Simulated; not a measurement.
## Run report: WS$_{3}$, single-point calculation (part 1 of 3)

System: WS$_{3}$ (slab, 4 atoms in the cell).
Method: DFT, PBE, dispersion d3bj, plane waves, PAW, PAW set soft_1, spin-polarised.

The structure derives from an entry of the Crystallography Open Database. Figures and captions count atoms from 1; the log counts them from 0 in places.

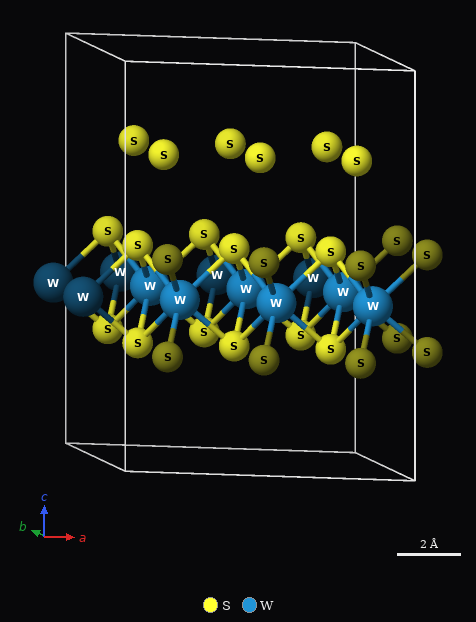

**Figure 1.** The input geometry (ball-and-stick view of the 3 × 2 repeat of the cell, with the vacuum cut short, seen slightly off an axis; neighbours outside the cell are drawn fainter).

### Input
```yaml
crystal:
  lattice:
    - [3.1595456682, 0.0, 0.0]
    - [-1.5797728341, 2.7362468131, 0.0]
    - [0.0, 0.0, 18.6521287165]
  atoms:
    - { symbol: S, position: [0.3333333333, 0.6666666667, 0.2144527341] }
    - { symbol: W, position: [0.6666666667, 0.3333333333, 0.2989505578] }
    - { symbol: S, position: [0.3333333333, 0.6666666667, 0.3834483895] }
    - { symbol: S, position: [0.5, 1.3333333333, 0.5497729093], spin: 2.0 }
basis:
  xc_grid: 4
kpoints:
  mp_grid: { grid: [9, 9, 1] }
hamiltonian:
  xc: pbe
  pseudopotentials: { kind: paw, paw: { folder: soft_1 } }
  dispersion: d3bj
scf:
  occupations: { method: gaussian, width: 0.05 }
output:
  forces: true
  eigenvalues: true
magnetization:
  spin_polarized: true
efield:
  axis: 3
  dipole_correction: true
  ramp_width: 0.04
accuracy: medium
```

Hardware: 1 thread of Intel Xeon (Granite Rapids), 32 GiB of memory available, shared host.

Run as:
```bash
dft run input.yaml --threads 1 --pin off --max-ram 3072MiB --backend cpu --events-out ev --progress --plain --runs-dir out
```

### Log
```
Engine: dft, x86_64-unknown-linux-gnu
Pseudopotentials: kind: paw
Pseudopotential: S, paw, valence charge 6, recommended cutoff 420 eV (normal), [file]
Pseudopotential: W, paw, valence charge 14, recommended cutoff 420 eV (normal), [file]
Functional definition: PBE
  parameter kappa = 0.804
  parameter beta = 0.06672455060314922
  exchange = pbe_x(kappa = kappa, mu = beta*pi^2/3)
  correlation = pbe_c(beta = beta)
Crystal: 4 atoms, lattice volume = 161.253 Å³
Basis set: ecut = 420 eV, 3135 PW (Γ), exchange–correlation on 96×96×500 points (64 copies of the dense FFT grid, shifted against one another)
Bands: 21, of which v1, the nominal top of the filled ones, is band 16 counted from 1 (15 counted from 0)
Symmetry: 1 space group operations
k-points: 41 of 81 (time reversal used)
Non-local potential: S, projectors of the file, l = 0: 2, l = 1: 2, l = 2: 1
Non-local potential: W, projectors of the file, l = 0: 3, l = 1: 2, l = 2: 2, l = 3: 1
PAW form: soft (Blöchl's): semilocal exchange-correlation on the pseudo side does not see the compensation charge
PAW one-centre angular grid: S, 110 points (default); XC on 64 Gauss nodes
PAW one-centre angular grid: W, 590 points (default); XC on 64 Gauss nodes
Starting moments: Σ|m| = 2 μB on 1 of 4 sites
Initial wavefunctions: pseudopotential atomic-orbital guess
Functional: x = pbe(κ = 0.804, μ = 0.2195149727645171), c = pbe(β = 0.06672455060314922)
```

Time and hardware: the run behind this (4 atoms in its input) took 36 s on one thread of Intel Xeon 6975P-C (Granite Rapids). The machine was shared with other jobs. The program was a development build.
